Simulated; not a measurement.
# CuI: single-point calculation

- system: CuI (4 atoms in the cell)
- method: DFT, PBE, plane waves, PAW, no spin polarisation

The structure derives from a Materials Project entry.

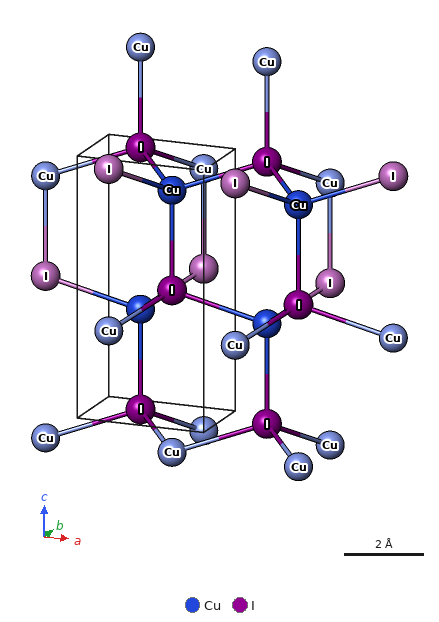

**Figure 1.** The input geometry (ball-and-stick view of the cell of the calculation, repeated 2 × 1 × 1, seen slightly off an axis; neighbours outside the cell are drawn fainter).

## Key numbers

- outcome: converged
- space group (tolerance 0.01 Å): P6₃mc (186)
- electrons treated: 72
- free energy: −28276.6794 eV
- Fermi energy: 9.259 eV
- gap on the k-point mesh: 1.29 eV
- pressure: 1.81 GPa
- largest force (length of the vector): 0.001 eV/Å
- hardware: 1 thread of Intel Xeon (Sapphire Rapids), 176 GiB of memory available, shared host
- wall time: 18 s
- peak memory: 0.46 GiB

## Remarks

Settings chosen away from the usual ones: scf.occupations.method set to methfessel_paxton (from gaussian); scf.occupations.width set to 0.025 (from 0.02).

## Input file
```yaml
crystal:
  lattice:
    - [4.287984128, 0.0, 0.0]
    - [-2.143992064, 3.7135031859, 0.0]
    - [0.0, 0.0, 6.7748902072]
  atoms:
    - { symbol: Cu, position: [0.6666666667, 0.3333333333, 0.8785932652] }
    - { symbol: Cu, position: [0.3333333333, 0.6666666667, 0.3785932652] }
    - { symbol: I, position: [0.6666666667, 0.3333333333, 0.4964067348] }
    - { symbol: I, position: [0.3333333333, 0.6666666667, -0.0035932652] }
basis:
  ecutwfc: 420
kpoints:
  mp_grid: { grid: [9, 9, 4] }
hamiltonian:
  xc: pbe
scf:
  occupations: { method: methfessel_paxton, width: 0.025 }
output:
  forces: true
  eigenvalues: true
  stress: true
```

Command:
```bash
dft run input.yaml --threads 1 --pin off --max-ram 2560MiB --backend cpu --events-out ev --progress --plain --runs-dir out
```

## Log
```
Engine: dft, x86_64-unknown-linux-gnu
Pseudopotentials: kind: paw
Pseudopotential: Cu, paw, valence charge 19, recommended cutoff 420 eV (normal), Cu.paw
Pseudopotential: I, paw, valence charge 17, recommended cutoff 420 eV (normal), I.paw
Functional definition: PBE
  parameter kappa = 0.804
  parameter beta = 0.06672455060314922
  exchange = pbe_x(kappa = kappa, mu = beta*pi^2/3)
  correlation = pbe_c(beta = beta)
Crystal: 4 atoms, lattice volume = 107.880 Å³
Basis set: ecut = 420 eV, 2093 PW (Γ), exchange–correlation on 60×60×96 points (8 copies of the dense FFT grid, shifted against one another)
Bands: 44, of which v1, the nominal top of the filled ones, is band 36 counted from 1 (35 counted from 0)
Symmetry: 12 space group operations
Space group: P63mc (ITA 186), of the structure as read, at distance tolerance 4.8e-5 Å
k-points: 36 of 324 (time reversal used)
Non-local potential: Cu, projectors of the file, l = 0: 3, l = 1: 2, l = 2: 3, l = 3: 1
Non-local potential: I, projectors of the file, l = 0: 2, l = 1: 2, l = 2: 2, l = 3: 2
PAW form: soft (Blöchl's): semilocal exchange-correlation on the pseudo side does not see the compensation charge
PAW one-centre angular grid: Cu, 590 points (default); XC on 64 Gauss nodes
PAW one-centre angular grid: I, 590 points (default); XC on 64 Gauss nodes
Initial density: superposition of atomic densities (neutral atoms: chi_scale 0, normalization atom), corrected by the library's trained network
Initial wavefunctions: pseudopotential atomic-orbital guess
Functional: x = pbe(κ = 0.804, μ = 0.2195149727645171), c = pbe(β = 0.06672455060314922)
SCF iter   1: F=—  HF=-28276.678662 eV  |F-HF|=—  |Δ(HF+E_count)|=         —  Δρ=1.11e-3  dr2=8.68e-4  ethr=1.77e-3  ⟨swp⟩=7.9  Hψ=7088  notcnv=0  defer=9
preconditioner: auto → Resta (q_TF=auto, 2.550 Å⁻¹)  ε∞=6.5  [insulator: Δε(μ)=1.293 eV  Ē_g=9.120 eV  σ=0.025 eV  W_gap=1.00  n_scr=34 (ndim 8)  ℏωp=21.5 eV  f_vac=0.164  D(μ)=-0.00/eV (n_scr^D=0)  ε∞_Penn≈6.5]
SCF iter   2: F=—  HF=-28276.679618 eV  |F-HF|=—  |Δ(HF+E_count)|=   9.56e-4  S|Δr|=    0.00e0  Δρ=1.24e-3  dr2=9.56e-4  ethr=1.21e-6  ⟨swp⟩=2.4  Hψ=3336  notcnv=0  defer=79
SCF iter   3: F=—  HF=-28276.679419 eV  |F-HF|=—  |Δ(HF+E_count)|=   1.99e-4  S|Δr|=    0.00e0  Δρ=3.15e-4  dr2=1.52e-4  ethr=1.21e-6  ⟨swp⟩=2.0  Hψ=1940  notcnv=0  defer=79
SCF iter   4: F=—  HF=-28276.679444 eV  |F-HF|=—  |Δ(HF+E_count)|=   2.52e-5  S|Δr|=    0.00e0  Δρ=1.80e-4  dr2=3.26e-5  ethr=2.11e-7  ⟨swp⟩=2.0  Hψ=2104  notcnv=0  defer=43
automatic band count: iteration 4 solves 43 bands in place of 44: the levels show a gap, and the empty bands left out lie too high to hold charge; the band table lists the bands solved (type scf.n_extra_bands for more)
SCF iter   5: F=—  HF=-28276.679443 eV  |F-HF|=—  |Δ(HF+E_count)|=   1.04e-6  S|Δr|=    0.00e0  Δρ=5.11e-5  dr2=3.57e-6  ethr=4.53e-8  ⟨swp⟩=2.0  Hψ=2083  notcnv=0  defer=43
SCF iter   6: F=—  HF=-28276.679445 eV  |F-HF|=—  |Δ(HF+E_count)|=   1.64e-6  S|Δr|=    0.00e0  Δρ=1.37e-5  dr2=3.05e-7  ethr=4.96e-9  ⟨swp⟩=2.3  Hψ=2388  notcnv=0  defer=43
SCF iter   7: F=—  HF=-28276.679445 eV  |F-HF|=—  |Δ(HF+E_count)|=   5.71e-7  S|Δr|=    0.00e0  Δρ=1.96e-5  dr2=2.32e-7  ethr=1.39e-10  ⟨swp⟩=9.6  Hψ=7425  notcnv=0
SCF iter   8: F=-28276.679445 eV  HF=-28276.679445 eV  |F-HF|=1.92e-8  |Δ(HF+E_count)|=   6.37e-9  S|Δr|=    0.00e0  Δρ=6.40e-6  dr2=3.10e-8  ethr=1.39e-10  ⟨swp⟩=3.0  Hψ=5343  notcnv=0
SCF 1 converged in 8 iterations: F = -28276.679445 eV  dr2 = 3.10e-8
  greatest PAW one-centre occupation: 1.000 electrons in one spin orbital (limit 2), on the Cu atom at site 1 (counted from 0), in its partial waves of l = 0
SCF converged after 8 iterations
Stability not checked: this state was not tested for a lower state beside it, because cold or Methfessel-Paxton smearing, or corrected tetrahedra, fill the levels in a way that the test cannot read (fill_not_monotonic; see scf.lower_state_search)
Free energy (F): -28276.679445 eV
Harris-Foulkes:  -28276.679445 eV  (|F-HF|=1.92e-8)
Internal energy: -28276.679445 eV  (E = F + TS)
E sigma→0 (E₀):  -28276.679445 eV
Fermi energy:    9.258852 eV
Step filling:    the computed levels leave a gap of 1.2872 eV = 51.5 smearing widths at the electron count; against every level under it full and every level over it empty, smearing changes F+E_penalty+E_count by +8.83e-290 meV and its σ→0 estimate by -2.92e-287 meV
--- Per-component energies (eV) ---
  E_band       = -1708.596913
  E_kinetic    = 980.002731
  E_local      = -15120.475517  (includes V_loc(G=0)·N_el)
  E_nonlocal   = 626.136198
  E_hartree    = 7036.061222
  E_xc         = -431.302008
  E_vxc        = -483.235890  (∫ρ·V_xc dr)
  E_paw        = -12983.577263  (= ΣΔE_a)
  E_vpaw       = -1783.127912  (= ΣTr[D̂ρ^β])
  E_aug_tail   = 0.000582  (compensation charges beyond the density's cutoff)
  E_ewald      = -8383.525390
  E_smearing   = 0.000000  (= −TS)
  E_closure    = 0.000000  (closes the sum)
  Σ components = -28276.679445   (vs F -28276.679445, Δ=0.00e0)
--- Forces (eV/Å), atoms counted from 1 ---
  atom   1  Cu     0.00000000     0.00000000     0.00120088
  atom   2  Cu     0.00000000    -0.00000000     0.00120088
  atom   3  I     -0.00000000     0.00000000    -0.00120052
  atom   4  I      0.00000000    -0.00000000    -0.00120052
  max |Σ_I F_I| component: 7.26e-7 eV/Å
--- Stress (GPa, compression-positive) ---
        1.135509       0.000000       0.000000
        0.000000       1.135509      -0.000000
        0.000000      -0.000000       3.150626
  P = ⅓ Tr σ = 1.8072 GPa (18.072 kbar)
--- Band table (eV; the first three rows and the last of 36) ---
  k-point 0: bands = ["-102.9803", "-102.9803", "-60.3958", "-60.3958", "-60.3958", "-60.3958", "-60.3875", "-60.3874", "-37.1849", "-37.1849", "-37.1848", "-37.1848", "-37.1788", "-37.1788", "-37.1759", "-37.1759", "-37.1754", "-37.1754", "-5.5704", "-4.9115", "2.8793", "4.7679", "4.7679", "4.8293", "4.8293", "4.9606", "6.5836", "6.5836", "6.7112", "6.7112", "6.7553", "7.8589", "7.8589", "8.5552", "8.6151", "8.6151", "9.9023", "10.3822", "13.3090", "13.3090", "13.9851", "14.5685", "14.5685"]
  k-point 1: bands = ["-102.9803", "-102.9802", "-60.3958", "-60.3958", "-60.3958", "-60.3958", "-60.3875", "-60.3874", "-37.1849", "-37.1849", "-37.1849", "-37.1849", "-37.1788", "-37.1788", "-37.1758", "-37.1758", "-37.1754", "-37.1754", "-5.4847", "-5.0208", "3.1614", "4.6246", "4.7729", "4.7729", "4.8163", "4.8163", "6.6100", "6.6100", "6.7017", "6.7017", "6.9142", "7.9532", "7.9532", "7.9755", "8.4877", "8.4877", "10.5215", "10.6535", "13.3937", "13.3937", "13.5642", "14.2415", "14.2415"]
  k-point 2: bands = ["-102.9803", "-102.9803", "-60.3958", "-60.3958", "-60.3958", "-60.3958", "-60.3875", "-60.3875", "-37.1849", "-37.1849", "-37.1849", "-37.1849", "-37.1788", "-37.1788", "-37.1756", "-37.1756", "-37.1756", "-37.1756", "-5.2643", "-5.2643", "3.8653", "3.8653", "4.7907", "4.7907", "4.7907", "4.7907", "6.6640", "6.6640", "6.6640", "6.6640", "7.3414", "7.3414", "8.2042", "8.2042", "8.2042", "8.2042", "10.8678", "10.8678", "13.7154", "13.7154", "13.7154", "13.7154", "14.2036"]
  k-point 35: bands = ["-102.9803", "-102.9803", "-60.3959", "-60.3959", "-60.3959", "-60.3959", "-60.3875", "-60.3875", "-37.1847", "-37.1847", "-37.1847", "-37.1847", "-37.1785", "-37.1785", "-37.1757", "-37.1757", "-37.1757", "-37.1757", "-4.8182", "-4.8182", "3.0408", "3.0408", "4.0534", "4.0534", "4.9987", "4.9987", "6.5451", "6.5451", "6.7156", "6.7156", "6.8762", "6.8762", "6.9560", "6.9560", "7.5694", "7.5694", "12.0598", "12.0598", "13.8699", "13.8699", "14.2754", "14.2754", "16.4056"]
```
